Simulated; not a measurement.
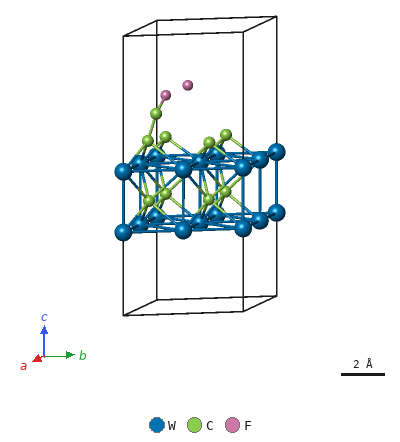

The input geometry (ball-and-stick view of the cell of the calculation, with the vacuum cut short, seen slightly off an axis). An atom can appear more than once, as a periodic image.

# Molecular dynamics of W$_{8}$C$_{9}$F$_{2}$ (part 1 of 3)

The run: molecular dynamics of W$_{8}$C$_{9}$F$_{2}$ (slab, 19 atoms in the cell). Method and program: DFT PBE, scalar-relativistic, plane waves, PAW, PAW set soft_1, no spin polarisation.

The structure derives from an entry of the Crystallography Open Database. The input holds or restrains some coordinates. It belongs to a series of runs on one base structure; here: dynamics from the start.

The input:
```yaml
accuracy: low
crystal:
  lattice:
    - [5.7868, 0.0, 0.0]
    - [-2.8934, 5.011516, 0.0]
    - [0.0, 0.0, 17.24725]
  atoms:
    - { symbol: W, position: [0.0, 0.0, 0.0579803] }
    - { symbol: C, position: [0.33376096, 0.1677426, 0.13354664] }
    - { symbol: W, position: [0.00264968, 0.00069294, 0.22448393] }
    - { symbol: C, position: [0.33293023, 0.16587552, 0.28945475] }
    - { symbol: W, position: [0.0, 0.5, 0.0579803] }
    - { symbol: C, position: [0.33269511, 0.66651392, 0.13390251] }
    - { symbol: W, position: [0.001169, 0.50224018, 0.2248627] }
    - { symbol: C, position: [0.33644924, 0.67168843, 0.28978374] }
    - { symbol: W, position: [0.5, 0.0, 0.0579803] }
    - { symbol: C, position: [0.83344779, 0.16714015, 0.13538559] }
    - { symbol: W, position: [0.49749041, 0.00028797, 0.2244842] }
    - { symbol: C, position: [0.82752445, 0.15586339, 0.29965763] }
    - { symbol: W, position: [0.5, 0.5, 0.0579803] }
    - { symbol: C, position: [0.83361818, 0.66656937, 0.13390049] }
    - { symbol: W, position: [0.50122394, 0.50214687, 0.22459825] }
    - { symbol: C, position: [0.83548415, 0.67179704, 0.28981001] }
    - { symbol: C, position: [0.86647562, 0.23637702, 0.37512626] }
    - { symbol: F, position: [0.69758668, 0.26912865, 0.4180458] }
    - { symbol: F, position: [1.07097239, 0.27822273, 0.41822383] }
basis:
  ecutwfc: 420.0
kpoints:
  mp_grid: { grid: [2, 2, 1] }
hamiltonian:
  xc: pbe
  pseudopotentials: { kind: paw, paw: { folder: soft_1 } }
scf:
  occupations: { method: fermi_dirac, width: 0.1 }
  lower_state_search: "off"
md:
  timestep: 1
  n_steps: 270
  ensemble: nvt_nose_hoover
  temperature: 900.0
  initial_velocities: maxwell_boltzmann
  seed: 898321
  nose_hoover: { tau: 200.0, chain_length: 1 }
  constraints: [{ sites: [0, 4, 8, 12] }]
```

Hardware: 2 threads of Arm Neoverse V2, 24 GiB of memory available, shared host.

Command:
```bash
dft run input.yaml --threads 2 --pin off --max-ram 5120MiB --backend cpu --events-out ev --progress --plain --runs-dir out
```

Output:
```
Warning: md: disabling space-group detection — thermal motion breaks the input geometry's symmetry, so no spatial operation reduces the k-mesh or symmetrises the density; time reversal is kept, so that k and −k are solved as one point where they differ and the mesh holds both, and exact exchange and, on two spinor components, a DFT+U term hold to it where the run has them: on two components no moment then forms, and a state that bears one, which a typed moment (crystal.atoms[].spin; refused beside efield: under a hybrid functional) reaches, can lie lower, under hf by electronvolts; crystal.symmetry.detect: false (a key that needs symmetry detection or time reversal refuses this as the deck is read) with time_reversal: false beside it drops time reversal too
Engine: dft, aarch64-unknown-linux-gnu
Pseudopotentials: kind: paw
Pseudopotential: W, paw, valence charge 14, recommended cutoff 420 eV (normal), [file]
Pseudopotential: C, paw, valence charge 4, recommended cutoff 420 eV (normal), [file]
Pseudopotential: F, paw, valence charge 7, recommended cutoff 420 eV (normal), [file]
Functional definition: PBE
  parameter kappa = 0.804
  parameter beta = 0.06672455060314922
  exchange = pbe_x(kappa = kappa, mu = beta*pi^2/3)
  correlation = pbe_c(beta = beta)
Crystal: 19 atoms, lattice volume = 500.181 Å³
Basis set: ecut = 420 eV, 9837 PW (Γ), exchange–correlation on 80×80×240 points (8 copies of the dense FFT grid, shifted against one another)
Bands: 100, of which v1, the nominal top of the filled ones, is band 81 counted from 1 (80 counted from 0)
Symmetry: 1 space group operations
k-points: 4
Non-local potential: W, projectors of the file, l = 0: 3, l = 1: 2, l = 2: 2, l = 3: 1
Non-local potential: C, projectors of the file, l = 0: 2, l = 1: 2, l = 2: 1
Non-local potential: F, projectors of the file, l = 0: 2, l = 1: 2, l = 2: 1
PAW form: soft (Blöchl's): semilocal exchange-correlation on the pseudo side does not see the compensation charge
PAW one-centre angular grid: W, 590 points (default); XC on 64 Gauss nodes
PAW one-centre angular grid: C, 110 points (default); XC on 64 Gauss nodes
PAW one-centre angular grid: F, 110 points (default); XC on 64 Gauss nodes
Initial density: superposition of atomic densities (neutral atoms: chi_scale 0, normalization atom)
Initial wavefunctions: pseudopotential atomic-orbital guess
Functional: x = pbe(κ = 0.804, μ = 0.2195149727645171), c = pbe(β = 0.06672455060314922)
SCF iter   1: F=—  HF=-86964.524796 eV  |F-HF|=—  |Δ(HF+E_count)|=         —  Δρ=9.26e-2  dr2=1.14e2  ethr=3.10e-3  ⟨swp⟩=7.8  Hψ=2005  notcnv=0  defer=3
preconditioner: auto → LDOS  [metal: Δε(μ)=0.171 eV  Ē_g=8.652 eV  σ=0.100 eV  W_gap=0.38  n_scr=96 (ndim 8)  ℏωp=16.1 eV  f_vac=0.504  D(μ)=6.80/eV (n_scr^D=38)  β→1.0]
SCF iter   2: F=—  HF=-86957.464157 eV  |F-HF|=—  |Δ(HF+E_count)|=    7.06e0  Δρ=7.79e-2  dr2=4.66e1  ethr=3.10e-3  ⟨swp⟩=4.2  Hψ=1169  notcnv=0  defer=14
SCF iter   3: F=—  HF=-86948.462636 eV  |F-HF|=—  |Δ(HF+E_count)|=    9.00e0  Δρ=1.36e-2  dr2=2.16e0  ethr=3.10e-3  ⟨swp⟩=4.8  Hψ=1113  notcnv=0  defer=5
SCF iter   4: F=—  HF=-86948.150209 eV  |F-HF|=—  |Δ(HF+E_count)|=   3.12e-1  Δρ=5.45e-3  dr2=3.57e-1  ethr=1.33e-3  ⟨swp⟩=3.2  Hψ=641  notcnv=0  defer=5
SCF iter   5: F=—  HF=-86948.109780 eV  |F-HF|=—  |Δ(HF+E_count)|=   4.04e-2  Δρ=1.49e-3  dr2=1.58e-2  ethr=2.21e-4  ⟨swp⟩=2.0  Hψ=665  notcnv=0  defer=5
SCF iter   6: F=—  HF=-86948.110271 eV  |F-HF|=—  |Δ(HF+E_count)|=   4.91e-4  Δρ=5.61e-4  dr2=1.82e-3  ethr=9.78e-6  ⟨swp⟩=2.2  Hψ=582  notcnv=0  defer=5
SCF iter   7: F=—  HF=-86948.110528 eV  |F-HF|=—  |Δ(HF+E_count)|=   2.57e-4  Δρ=2.28e-4  dr2=2.00e-4  ethr=1.12e-6  ⟨swp⟩=2.0  Hψ=592  notcnv=0  defer=5
SCF iter   8: F=—  HF=-86948.110605 eV  |F-HF|=—  |Δ(HF+E_count)|=   7.70e-5  Δρ=7.80e-5  dr2=2.00e-5  ethr=1.24e-7  ⟨swp⟩=2.0  Hψ=589  notcnv=0  defer=5
SCF iter   9: F=—  HF=-86948.110674 eV  |F-HF|=—  |Δ(HF+E_count)|=   6.89e-5  Δρ=2.82e-5  dr2=4.78e-6  ethr=1.23e-8  ⟨swp⟩=2.2  Hψ=686  notcnv=0  defer=5
SCF iter  10: F=—  HF=-86948.110828 eV  |F-HF|=—  |Δ(HF+E_count)|=   1.54e-4  Δρ=1.14e-5  dr2=6.66e-7  ethr=2.95e-9  ⟨swp⟩=2.0  Hψ=575  notcnv=0  defer=5
SCF iter  11: F=—  HF=-86948.110829 eV  |F-HF|=—  |Δ(HF+E_count)|=   1.11e-6  Δρ=3.67e-6  dr2=1.07e-7  ethr=4.11e-10  ⟨swp⟩=2.2  Hψ=591  notcnv=0  defer=5
SCF iter  12: F=-86948.110829 eV  HF=-86948.110829 eV  |F-HF|=1.22e-9  |Δ(HF+E_count)|=   3.97e-8  Δρ=1.48e-6  dr2=1.60e-8  ethr=1.17e-11  ⟨swp⟩=6.0  Hψ=1567  notcnv=0
SCF 1 converged in 12 iterations: F = -86948.110829 eV  dr2 = 1.60e-8
  greatest PAW one-centre occupation: 0.999 electrons in one spin orbital (limit 2), on the W atom at site 10 (counted from 0), in its partial waves of l = 0
md step     0: t =     0.00 fs  T =   900.0 K  F+E_penalty+E_count = -86948.11082912 eV  E_kin = 1.745010 eV  conserved = -86946.36581914 eV  (12 SCF iters)
Initial density: handed on by an earlier stage of this run
Initial wavefunctions: those handed on with the density
iter 1 solved again at ethr=1.20e-5 eV; its pass at ethr=3.10e-3 eV (dr2=1.95e-2 eV) is discarded
SCF iter   1: F=—  HF=-86948.093076 eV  |F-HF|=—  |Δ(HF+E_count)|=         —  Δρ=1.89e-3  dr2=2.01e-2  ethr=1.20e-5  ⟨swp⟩=3.0  Hψ=2226  notcnv=0
preconditioner: auto → LDOS  [insulator: Δε(μ)=0.380 eV  Ē_g=7.797 eV  σ=0.100 eV  W_gap=0.67  n_scr=96 (ndim 8)  ℏωp=16.1 eV  f_vac=0.516  D(μ)=4.93/eV (n_scr^D=24)  ε∞_Penn≈5.3  β→1.0]
SCF iter   2: F=—  HF=-86948.091547 eV  |F-HF|=—  |Δ(HF+E_count)|=   1.53e-3  Δρ=1.24e-3  dr2=1.64e-2  ethr=1.20e-5  ⟨swp⟩=2.5  Hψ=763  notcnv=0
SCF iter   3: F=—  HF=-86948.088082 eV  |F-HF|=—  |Δ(HF+E_count)|=   3.47e-3  Δρ=3.65e-4  dr2=1.23e-3  ethr=1.01e-5  ⟨swp⟩=2.0  Hψ=609  notcnv=0
SCF iter   4: F=—  HF=-86948.087838 eV  |F-HF|=—  |Δ(HF+E_count)|=   2.44e-4  Δρ=7.77e-5  dr2=3.59e-5  ethr=7.57e-7  ⟨swp⟩=2.0  Hψ=594  notcnv=0
SCF iter   5: F=—  HF=-86948.087879 eV  |F-HF|=—  |Δ(HF+E_count)|=   4.13e-5  Δρ=2.63e-5  dr2=3.40e-6  ethr=2.22e-8  ⟨swp⟩=3.0  Hψ=736  notcnv=0
SCF iter   6: F=—  HF=-86948.088038 eV  |F-HF|=—  |Δ(HF+E_count)|=   1.59e-4  Δρ=8.50e-6  dr2=2.36e-7  ethr=2.10e-9  ⟨swp⟩=2.0  Hψ=587  notcnv=0
SCF iter   7: F=—  HF=-86948.088038 eV  |F-HF|=—  |Δ(HF+E_count)|=   2.40e-7  Δρ=2.99e-6  dr2=4.23e-8  ethr=1.46e-10  ⟨swp⟩=2.2  Hψ=606  notcnv=0
SCF iter   8: F=-86948.088038 eV  HF=-86948.088038 eV  |F-HF|=1.11e-9  |Δ(HF+E_count)|=   3.35e-8  Δρ=1.34e-6  dr2=7.73e-9  ethr=1.17e-11  ⟨swp⟩=5.0  Hψ=1505  notcnv=0
SCF 2 converged in 8 iterations: F = -86948.088038 eV  dr2 = 7.73e-9
md step     1: t =     1.00 fs  T =   888.4 K  F+E_penalty+E_count = -86948.08803815 eV  E_kin = 1.722478 eV  conserved = -86946.36556014 eV  (8 SCF iters)
[... from here on the SCF iterations and repeated set-up lines of each step are left out, up to the last step ...]
md step     2: t =     2.00 fs  T =   854.9 K  F+E_penalty+E_count = -86948.02256145 eV  E_kin = 1.657528 eV  conserved = -86946.36503485 eV  (8 SCF iters)
md step     3: t =     3.00 fs  T =   803.6 K  F+E_penalty+E_count = -86947.92241241 eV  E_kin = 1.558060 eV  conserved = -86946.36435992 eV  (8 SCF iters)
md step     4: t =     4.00 fs  T =   739.8 K  F+E_penalty+E_count = -86947.79811922 eV  E_kin = 1.434491 eV  conserved = -86946.36364867 eV  (8 SCF iters)
md step     5: t =     5.00 fs  T =   669.4 K  F+E_penalty+E_count = -86947.66092104 eV  E_kin = 1.297977 eV  conserved = -86946.36298832 eV  (4 SCF iters)
md step     6: t =     6.00 fs  T =   597.8 K  F+E_penalty+E_count = -86947.52134304 eV  E_kin = 1.158996 eV  conserved = -86946.36242934 eV  (4 SCF iters)
md step     7: t =     7.00 fs  T =   529.4 K  F+E_penalty+E_count = -86947.38836221 eV  E_kin = 1.026511 eV  conserved = -86946.36198469 eV  (3 SCF iters)
md step     8: t =     8.00 fs  T =   468.2 K  F+E_penalty+E_count = -86947.26914902 eV  E_kin = 0.907703 eV  conserved = -86946.36164501 eV  (4 SCF iters)
md step     9: t =     9.00 fs  T =   416.8 K  F+E_penalty+E_count = -86947.16916372 eV  E_kin = 0.808042 eV  conserved = -86946.36139960 eV  (4 SCF iters)
md step    10: t =    10.00 fs  T =   377.2 K  F+E_penalty+E_count = -86947.09232087 eV  E_kin = 0.731443 eV  conserved = -86946.36124677 eV  (7 SCF iters)
md step    11: t =    11.00 fs  T =   350.9 K  F+E_penalty+E_count = -86947.04102914 eV  E_kin = 0.680306 eV  conserved = -86946.36119564 eV  (3 SCF iters)
md step    12: t =    12.00 fs  T =   338.0 K  F+E_penalty+E_count = -86947.01608214 eV  E_kin = 0.655416 eV  conserved = -86946.36125800 eV  (4 SCF iters)
md step    13: t =    13.00 fs  T =   338.2 K  F+E_penalty+E_count = -86947.01650656 eV  E_kin = 0.655797 eV  conserved = -86946.36143836 eV  (4 SCF iters)
md step    14: t =    14.00 fs  T =   350.0 K  F+E_penalty+E_count = -86947.03951257 eV  E_kin = 0.678675 eV  conserved = -86946.36172725 eV  (3 SCF iters)
md step    15: t =    15.00 fs  T =   371.2 K  F+E_penalty+E_count = -86947.08064909 eV  E_kin = 0.719629 eV  conserved = -86946.36209901 eV  (3 SCF iters)
md step    16: t =    16.00 fs  T =   398.7 K  F+E_penalty+E_count = -86947.13419197 eV  E_kin = 0.772980 eV  conserved = -86946.36251496 eV  (4 SCF iters)
md step    17: t =    17.00 fs  T =   429.3 K  F+E_penalty+E_count = -86947.19372524 eV  E_kin = 0.832362 eV  conserved = -86946.36293008 eV  (3 SCF iters)
md step    18: t =    18.00 fs  T =   459.7 K  F+E_penalty+E_count = -86947.25282630 eV  E_kin = 0.891398 eV  conserved = -86946.36330064 eV  (4 SCF iters)
md step    19: t =    19.00 fs  T =   487.1 K  F+E_penalty+E_count = -86947.30574402 eV  E_kin = 0.944373 eV  conserved = -86946.36359105 eV  (3 SCF iters)
md step    20: t =    20.00 fs  T =   508.9 K  F+E_penalty+E_count = -86947.34796432 eV  E_kin = 0.986795 eV  conserved = -86946.36377679 eV  (7 SCF iters)
md step    21: t =    21.00 fs  T =   523.9 K  F+E_penalty+E_count = -86947.37661000 eV  E_kin = 1.015799 eV  conserved = -86946.36384230 eV  (4 SCF iters)
md step    22: t =    22.00 fs  T =   531.4 K  F+E_penalty+E_count = -86947.39070744 eV  E_kin = 1.030418 eV  conserved = -86946.36377585 eV  (4 SCF iters)
md step    23: t =    23.00 fs  T =   532.1 K  F+E_penalty+E_count = -86947.39138760 eV  E_kin = 1.031782 eV  conserved = -86946.36357125 eV  (4 SCF iters)
md step    24: t =    24.00 fs  T =   527.7 K  F+E_penalty+E_count = -86947.38195464 eV  E_kin = 1.023169 eV  conserved = -86946.36324946 eV  (4 SCF iters)
md step    25: t =    25.00 fs  T =   520.7 K  F+E_penalty+E_count = -86947.36748774 eV  E_kin = 1.009576 eV  conserved = -86946.36289025 eV  (3 SCF iters)
md step    26: t =    26.00 fs  T =   513.9 K  F+E_penalty+E_count = -86947.35355060 eV  E_kin = 0.996425 eV  conserved = -86946.36263249 eV  (4 SCF iters)
md step    27: t =    27.00 fs  T =   509.3 K  F+E_penalty+E_count = -86947.34404709 eV  E_kin = 0.987483 eV  conserved = -86946.36261537 eV  (4 SCF iters)
md step    28: t =    28.00 fs  T =   506.9 K  F+E_penalty+E_count = -86947.33913639 eV  E_kin = 0.982864 eV  conserved = -86946.36288467 eV  (4 SCF iters)
md step    29: t =    29.00 fs  T =   504.6 K  F+E_penalty+E_count = -86947.33457852 eV  E_kin = 0.978430 eV  conserved = -86946.36334230 eV  (4 SCF iters)
md step    30: t =    30.00 fs  T =   498.8 K  F+E_penalty+E_count = -86947.32320370 eV  E_kin = 0.967199 eV  conserved = -86946.36379552 eV  (8 SCF iters)
md step    31: t =    31.00 fs  T =   485.9 K  F+E_penalty+E_count = -86947.29781238 eV  E_kin = 0.942147 eV  conserved = -86946.36406320 eV  (5 SCF iters)
md step    32: t =    32.00 fs  T =   463.6 K  F+E_penalty+E_count = -86947.25395890 eV  E_kin = 0.898907 eV  conserved = -86946.36405687 eV  (4 SCF iters)
md step    33: t =    33.00 fs  T =   431.8 K  F+E_penalty+E_count = -86947.19139248 eV  E_kin = 0.837197 eV  conserved = -86946.36379344 eV  (3 SCF iters)
md step    34: t =    34.00 fs  T =   392.3 K  F+E_penalty+E_count = -86947.11391565 eV  E_kin = 0.760727 eV  conserved = -86946.36335399 eV  (4 SCF iters)
md step    35: t =    35.00 fs  T =   348.7 K  F+E_penalty+E_count = -86947.02819247 eV  E_kin = 0.676049 eV  conserved = -86946.36283841 eV  (3 SCF iters)
md step    36: t =    36.00 fs  T =   304.9 K  F+E_penalty+E_count = -86946.94222745 eV  E_kin = 0.591078 eV  conserved = -86946.36233094 eV  (4 SCF iters)
md step    37: t =    37.00 fs  T =   265.0 K  F+E_penalty+E_count = -86946.86400985 eV  E_kin = 0.513744 eV  conserved = -86946.36189042 eV  (4 SCF iters)
md step    38: t =    38.00 fs  T =   232.6 K  F+E_penalty+E_count = -86946.80051322 eV  E_kin = 0.450984 eV  conserved = -86946.36155707 eV  (3 SCF iters)
md step    39: t =    39.00 fs  T =   210.5 K  F+E_penalty+E_count = -86946.75702955 eV  E_kin = 0.408077 eV  conserved = -86946.36135514 eV  (4 SCF iters)
md step    40: t =    40.00 fs  T =   200.2 K  F+E_penalty+E_count = -86946.73675776 eV  E_kin = 0.388226 eV  conserved = -86946.36129783 eV  (7 SCF iters)
md step    41: t =    41.00 fs  T =   202.4 K  F+E_penalty+E_count = -86946.74059035 eV  E_kin = 0.392340 eV  conserved = -86946.36138707 eV  (4 SCF iters)
md step    42: t =    42.00 fs  T =   216.1 K  F+E_penalty+E_count = -86946.76709866 eV  E_kin = 0.419027 eV  conserved = -86946.36161025 eV  (4 SCF iters)
md step    43: t =    43.00 fs  T =   239.7 K  F+E_penalty+E_count = -86946.81275780 eV  E_kin = 0.464814 eV  conserved = -86946.36193660 eV  (3 SCF iters)
md step    44: t =    44.00 fs  T =   270.6 K  F+E_penalty+E_count = -86946.87245177 eV  E_kin = 0.524654 eV  conserved = -86946.36231772 eV  (3 SCF iters)
md step    45: t =    45.00 fs  T =   305.7 K  F+E_penalty+E_count = -86946.94024903 eV  E_kin = 0.592690 eV  conserved = -86946.36269307 eV  (3 SCF iters)
md step    46: t =    46.00 fs  T =   342.0 K  F+E_penalty+E_count = -86947.01033488 eV  E_kin = 0.663173 eV  conserved = -86946.36300711 eV  (4 SCF iters)
```

Timing: the PBE dynamics run behind this (19 atoms in its input) took 17 min of wall time on 2 threads of Arm Neoverse V2. The machine was shared, so the time is rough. The program was a development build.
